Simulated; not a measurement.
# LuNi2B2C: single-point calculation

System: LuNi2B2C (I4/mmm, 6 atoms in the cell).
Method: DFT, PBE, plane waves, PAW, spin-polarised.

The structure derives from a Materials Project entry.

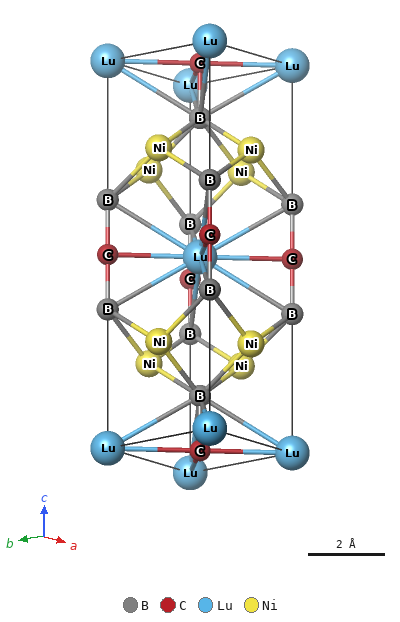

**Figure 1.** The structure (ball-and-stick view of the cell 2 times as large as that of the calculation, set on its symmetry axes, seen at an oblique angle). An atom can appear more than once, as a periodic image.

**Input**
```yaml
crystal:
  lattice:
    - [-1.7353491503, 1.7353491503, 5.2779719834]
    - [1.7353491503, -1.7353491503, 5.2779719834]
    - [1.7353491503, 1.7353491503, -5.2779719834]
  atoms:
    - { symbol: B, position: [0.3586230922, 0.3586230922, 0.0] }
    - { symbol: B, position: [0.6413769078, 0.6413769078, 0.0] }
    - { symbol: C, position: [0.5, 0.5, 0.0] }
    - { symbol: Lu, position: [0.0, 0.0, 0.0] }
    - { symbol: Ni, position: [0.75, 0.25, 0.5], spin: 0.8 }
    - { symbol: Ni, position: [0.25, 0.75, 0.5], spin: 0.8 }
basis:
  ecutwfc: 420
  ecutrho_ratio: 4
kpoints:
  mp_grid: { grid: [12, 12, 12] }
hamiltonian:
  xc: pbe
scf:
  occupations: { method: gaussian, width: 0.05 }
  algorithm: density_mixing
output:
  forces: true
  stress: true
magnetization:
  spin_polarized: true
```

Hardware: 4 threads of Arm Neoverse V2, 24 GiB of memory available, shared host.

Run as:
```bash
dft run input.yaml --threads 4 --pin off --max-ram 7168MiB --backend cpu --events-out ev --progress --plain --runs-dir out
```

**What the program printed**
```
basis.fft_grid_basis auto: the FFT boxes are laid along the combinations [[1, 0, 1], [0, 1, 1], [0, 0, 1]] of the cell's own vectors, 3.471, 3.471 and 5.821 Å long. The dense box has 24×24×40 points. Along the cell's own vectors, as sized, it would have 40×40×40, 2.78 times as many. Of the 16 symmetry operations that the crystal satisfies within crystal.symmetry.tolerance (time reversal apart; of a slab, those that keep its plane) the dense box along the cell's own vectors carries 16, and the one as laid loses 12 of those. basis.fft_grid_basis: typed keeps the cell's own vectors: state it where this run's energies or levels are differenced outside the engine with another run's, or held beside a run that keeps those vectors.
Engine: dft, aarch64-unknown-linux-gnu
Pseudopotentials: kind: paw
Pseudopotential: B, paw, valence charge 3, recommended cutoff 420 eV (normal), B.paw
Pseudopotential: C, paw, valence charge 4, recommended cutoff 420 eV (normal), C.paw
Pseudopotential: Lu, paw, valence charge 25, recommended cutoff 420 eV (normal), Lu.paw
Pseudopotential: Ni, paw, valence charge 18, recommended cutoff 420 eV (normal), Ni.paw
Functional definition: PBE
  parameter kappa = 0.804
  parameter beta = 0.06672455060314922
  exchange = pbe_x(kappa = kappa, mu = beta*pi^2/3)
  correlation = pbe_c(beta = beta)
Crystal: 6 atoms, lattice volume = 63.577 Å³
Basis set: ecut = 420 eV, 1225 PW (Γ), FFT grids on a1+a3, a2+a3, a3, exchange–correlation on 48×48×80 points (8 copies of the dense FFT grid, shifted against one another)
Bands: 44, of which v1, the nominal top of the filled ones, is band 36 counted from 1 (35 counted from 0)
Symmetry: 16 space group operations
Space group: I4/mmm (ITA 139), of the structure as read, at distance tolerance 4.0e-5 Å
Magnetic group: BNS 139.531 (UNI 1191), of the structure as read, at distance tolerance 4.0e-5 Å
k-points: 163 of 1728
Non-local potential: B, projectors of the file, l = 0: 2, l = 1: 2, l = 2: 1
Non-local potential: C, projectors of the file, l = 0: 2, l = 1: 2, l = 2: 1
Non-local potential: Lu, projectors of the file, l = 0: 3, l = 1: 2, l = 2: 2, l = 3: 3
Non-local potential: Ni, projectors of the file, l = 0: 3, l = 1: 2, l = 2: 3, l = 3: 1
PAW form: soft (Blöchl's): semilocal exchange-correlation on the pseudo side does not see the compensation charge
PAW one-centre angular grid: B, 110 points (default); XC on 64 Gauss nodes
PAW one-centre angular grid: C, 110 points (default); XC on 64 Gauss nodes
PAW one-centre angular grid: Lu, 590 points (default); XC on 64 Gauss nodes
PAW one-centre angular grid: Ni, 590 points (default); XC on 64 Gauss nodes
Initial density: superposition of atomic densities (chi_scale 0.1, normalization cell, long waves kept (reshape's long-wave potential 0.04 eV rms))
Starting moments: Σ|m| = 1.6 μB on 2 of 6 sites
Initial wavefunctions: pseudopotential atomic-orbital guess
Functional: x = pbe(κ = 0.804, μ = 0.2195149727645171), c = pbe(β = 0.06672455060314922)
SCF iter   1: F=—  HF=-26983.849940 eV  |F-HF|=—  |Δ(HF+E_count)|=         —  Δρ=1.66e-1 (↑1.66e-1 ↓8.20e-2)  dr2=3.75e1  dr2_m=1.28e0  M=0.404 μB ∫|m|=0.502 μB  β_m=0.30  ethr=3.10e-3  ⟨swp⟩=5.8  Hψ=63483  notcnv=0  defer=8
Mixer restart at iter 1: flushing history
preconditioner: auto → Kerker (q_TF=auto, 2.779 Å⁻¹)  [metal: Δε(μ)=0.002 eV  Ē_g=11.308 eV  σ=0.050 eV  W_gap=0.02  n_scr=24 (ndim 8)  ℏωp=33.9 eV  f_vac=0.000  D(μ)=2.96/eV (n_scr^D=32)]
spin=Collinear: Kerker preconditioning applied to the charge; magnetization (m = ρ↑ − ρ↓) channel mixes plain (no charge-response kernel on spin).
SCF iter   2: F=—  HF=-26975.489046 eV  |F-HF|=—  |Δ(HF+E_count)|=    8.36e0  Δρ=6.01e-2 (↑3.78e-2 ↓6.01e-2)  dr2=2.99e0  dr2_m=8.24e-1  M=0.320 μB ∫|m|=0.371 μB  β_m=0.31  ethr=3.10e-3  ⟨swp⟩=4.8  Hψ=40005  notcnv=0  defer=834
SCF iter   3: F=—  HF=-26975.906898 eV  |F-HF|=—  |Δ(HF+E_count)|=   4.18e-1  Δρ=4.10e-2 (↑3.12e-2 ↓4.10e-2)  dr2=1.44e0  dr2_m=5.11e-1  M=0.258 μB ∫|m|=0.295 μB  β_m=0.60  ethr=3.10e-3  ⟨swp⟩=3.1  Hψ=27902  notcnv=0  defer=768
SCF iter   4: F=—  HF=-26977.434106 eV  |F-HF|=—  |Δ(HF+E_count)|=    1.53e0  Δρ=3.45e-2 (↑2.04e-2 ↓3.45e-2)  dr2=1.58e0  dr2_m=3.16e-2  M=0.067 μB ∫|m|=0.083 μB  β_m=0.80  ethr=2.02e-3  ⟨swp⟩=3.1  Hψ=30302  notcnv=0  defer=769
SCF iter   5: F=—  HF=-26977.720985 eV  |F-HF|=—  |Δ(HF+E_count)|=   2.87e-1  Δρ=9.37e-3 (↑7.18e-3 ↓9.37e-3)  dr2=2.12e-1  dr2_m=2.80e-3  M=0.019 μB ∫|m|=0.030 μB  β_m=0.61  ethr=2.02e-3  ⟨swp⟩=3.5  Hψ=27977  notcnv=0  defer=767
SCF iter   6: F=—  HF=-26977.615962 eV  |F-HF|=—  |Δ(HF+E_count)|=   1.05e-1  Δρ=3.33e-3 (↑2.75e-3 ↓3.33e-3)  dr2=4.35e-2  dr2_m=1.60e-3  M=0.016 μB ∫|m|=0.023 μB  β_m=0.66  ethr=2.99e-4  ⟨swp⟩=3.3  Hψ=37651  notcnv=0  defer=727
SCF iter   7: F=—  HF=-26977.607331 eV  |F-HF|=—  |Δ(HF+E_count)|=   8.63e-3  Δρ=2.08e-3 (↑2.08e-3 ↓1.40e-3)  dr2=7.40e-3  dr2_m=1.02e-4  M=0.009 μB ∫|m|=0.012 μB  β_m=0.83  ethr=6.13e-5  ⟨swp⟩=2.7  Hψ=30049  notcnv=0  defer=688
SCF iter   8: F=—  HF=-26977.607518 eV  |F-HF|=—  |Δ(HF+E_count)|=   1.87e-4  Δρ=8.89e-4 (↑3.47e-4 ↓8.89e-4)  dr2=1.52e-3  dr2_m=6.91e-5  M=0.004 μB ∫|m|=0.006 μB  β_m=0.88  ethr=1.04e-5  ⟨swp⟩=2.0  Hψ=24600  notcnv=0  defer=688
SCF iter   9: F=—  HF=-26977.607208 eV  |F-HF|=—  |Δ(HF+E_count)|=   3.10e-4  Δρ=9.25e-5 (↑8.79e-5 ↓9.25e-5)  dr2=3.25e-5  dr2_m=5.28e-7  M=0.001 μB ∫|m|=0.001 μB  β_m=0.94  ethr=2.15e-6  ⟨swp⟩=2.2  Hψ=24399  notcnv=0  defer=688
SCF iter  10: F=—  HF=-26977.607227 eV  |F-HF|=—  |Δ(HF+E_count)|=   1.93e-5  Δρ=1.08e-4 (↑1.08e-4 ↓1.03e-4)  dr2=2.36e-5  dr2_m=5.06e-9  M=0.000 μB ∫|m|=0.000 μB  β_m=0.97  ethr=4.58e-8  ⟨swp⟩=2.0  Hψ=24903  notcnv=0  defer=688
SCF iter  11: F=—  HF=-26977.607228 eV  |F-HF|=—  |Δ(HF+E_count)|=   1.23e-6  Δρ=1.86e-5 (↑1.62e-5 ↓1.86e-5)  dr2=5.75e-7  dr2_m=2.06e-9  M=0.000 μB ∫|m|=0.000 μB  β_m=0.99  ethr=3.32e-8  ⟨swp⟩=2.0  Hψ=20627  notcnv=0  defer=688
SCF iter  12: F=—  HF=-26977.607228 eV  |F-HF|=—  |Δ(HF+E_count)|=   3.32e-7  Δρ=4.33e-6 (↑4.33e-6 ↓3.45e-6)  dr2=4.37e-8  dr2_m=1.03e-9  M=0.000 μB ∫|m|=0.000 μB  β_m=0.89  ethr=8.10e-10  ⟨swp⟩=2.8  Hψ=31431  notcnv=0  defer=688
SCF iter  13: F=—  HF=-26977.607228 eV  |F-HF|=—  |Δ(HF+E_count)|=   9.59e-9  Δρ=1.20e-5 (↑1.11e-5 ↓1.20e-5)  dr2=2.79e-7  dr2_m=1.46e-10  M=0.000 μB ∫|m|=0.000 μB  β_m=0.89  ethr=6.16e-11  ⟨swp⟩=2.9  Hψ=31509  notcnv=0  defer=688
SCF iter  14: F=—  HF=-26977.607228 eV  |F-HF|=—  |Δ(HF+E_count)|=   2.28e-8  Δρ=1.86e-6 (↑1.86e-6 ↓1.73e-6)  dr2=1.02e-8  dr2_m=3.70e-12  M=-0.000 μB ∫|m|=0.000 μB  β_m=0.94  ethr=6.16e-11  ⟨swp⟩=2.0  Hψ=24840  notcnv=0  defer=688
SCF iter  15: F=-26977.607228 eV  HF=-26977.607228 eV  |F-HF|=6.66e-9  |Δ(HF+E_count)|=  4.55e-10  Δρ=1.59e-6 (↑1.59e-6 ↓1.47e-6)  dr2=5.62e-9  dr2_m=2.43e-12  M=-0.000 μB ∫|m|=0.000 μB  ethr=1.43e-11  ⟨swp⟩=3.3  Hψ=61598  notcnv=0
WARN: the starting moments were not kept: the SCF closed with an absolute magnetisation of 3.5e-6 μB, where they sum to 1.6 μB in size (2 sites). That is at most 0.1 of that sum. Measured as dr2_m measures the in/out step, that magnetisation stands 9.9e-12 eV from none, at or under the dr2_threshold of 1.0e-7 eV: it is no larger than a step whose dr2_m would equal this threshold. The system may hold no moment; this SCF shows only that its start led to no more than that. To try another start: raise the starting moments (crystal.atoms[].spin, magnetization.per_species, magnetization.initial_magnetization, or on a non-collinear deck that types none of these the spinor_matrix: blocks that start its atoms; where the total moment is fixed, keep their sum and leave initial_magnetization as it is; typed ones take the place of any that the run laid by itself, positive ones on a crystal's lanthanoids without a Hubbard term where scf.initial_density.shell_occupations: [] is typed) or, if the notice of its spin-set hold's release reads "site moments contracting" or "site moments show no strong build", lengthen the hold (scf.mixing.spin_hold: { on: { confirm: 4 } }). Each may lead to a state that holds a moment. A second SCF, from the converged charge density, with the starting moments and any scf.initial_density.shell_occupations laid on it anew, would have followed, and was not run: the deck does not ask for one (magnetization.retry_lost_moments is false, the default). To let it run, set magnetization.retry_lost_moments: true and run the deck again, where that key's refused combinations let it; where memory then withholds it, that run's warning says so.
SCF 1 converged in 15 iterations: F = -26977.607228 eV  dr2 = 5.62e-9
  greatest PAW one-centre occupation: 1.000 electrons in one spin orbital (limit 2), on the Ni atom at site 5 (counted from 0), in its partial waves of l = 1
```

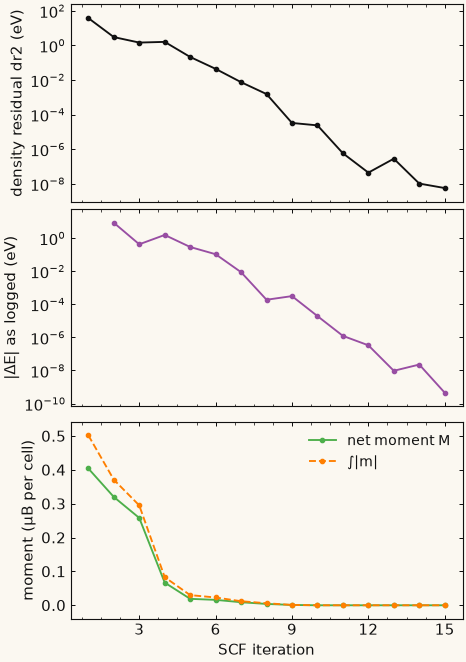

**Figure 2.** Convergence of the self-consistent field: density residual dr2, size of the energy change and magnetic moment against the SCF iteration. The residual comes down, with one marked jump up, by a factor of about 6, at step 13. The net moment goes from 0.4 to 0.0 μB per cell, and ∫|m| falls to zero.

```
SCF converged after 15 iterations
Magnetization: -0.0000 μB (35.5000 up, 35.5000 down)
Absolute magnetization: 0.0000 μB (∫|ρ↑−ρ↓|, with the PAW one-centre terms)
Spin contamination: 0.0000 ħ² per cell (⟨S²⟩ above its minimum at these occupations)
Per-site moments (μB) at R_I (Å): [(-6.389119779640884e-8, 0.6156012707362032), (-6.389119800218942e-8, 0.615601270736203), (6.539297420494635e-8, 0.615601270736203), (-1.0019226297876601e-7, 1.0123386503203409), (-1.2332741236164352e-6, 0.8579774346351182), (-1.2332741236264166e-6, 0.8579774346351182)]
Free energy (F): -26977.607228 eV
Harris-Foulkes:  -26977.607228 eV  (|F-HF|=6.66e-9)
Internal energy: -26977.602378 eV  (E = F + TS)
E sigma→0 (E₀):  -26977.604803 eV
Entropy (-TS):   -0.004850 eV (-0.808 meV/atom)
Fermi energy:    16.231748 eV
--- Per-component energies (eV) ---
  E_band       = -511.561129
  E_kinetic    = 1176.104242
  E_local      = -14493.885046  (includes V_loc(G=0)·N_el)
  E_nonlocal   = 1890.094222
  E_hartree    = 6118.385076
  E_xc         = -504.315189
  E_vxc        = -618.501810  (∫ρ·V_xc dr)
  E_paw        = -10885.454406  (= ΣΔE_a)
  E_vpaw       = -702.137043  (= ΣTr[D̂ρ^β])
  E_aug_tail   = 0.000961  (compensation charges beyond the density's cutoff)
  E_ewald      = -10278.532239
  E_smearing   = -0.004850  (= −TS)
  E_closure    = -0.000000  (closes the sum)
  Σ components = -26977.607228   (vs F -26977.607228, Δ=0.00e0)
--- Forces (eV/Å), atoms counted from 1 ---
  atom   1  B     -0.00000000     0.00000000    -0.00059682
  atom   2  B      0.00000000     0.00000000     0.00059682
  atom   3  C      0.00000000     0.00000000     0.00000000
  atom   4  Lu    -0.00000000    -0.00000000    -0.00000000
  atom   5  Ni    -0.00000000     0.00000000     0.00000000
  atom   6  Ni     0.00000000     0.00000000    -0.00000000
  max |Σ_I F_I| component: 1.73e-18 eV/Å
--- Stress (GPa, compression-positive) ---
        0.016153      -0.000000      -0.000000
       -0.000000       0.016153      -0.000000
       -0.000000      -0.000000      -0.023094
  P = ⅓ Tr σ = 0.0031 GPa (0.031 kbar)
```

**Summary**

- outcome: converged
- space group (tolerance 0.01 Å): I4/mmm (139)
- electrons treated: 71
- free energy: −26977.6072 eV
- Fermi energy: 16.232 eV
- net moment of the cell: 0.00 μB
- integrated absolute moment: 0.00 μB
- pressure: 0.00 GPa
- largest force (length of the vector): 0.001 eV/Å
- wall time: 26 s (CPU time 1.7 min)
- peak memory: 0.87 GiB

**Notes**

Settings chosen away from the usual ones: scf.algorithm = "density_mixing". Warnings of the run: some starting moments were not kept.
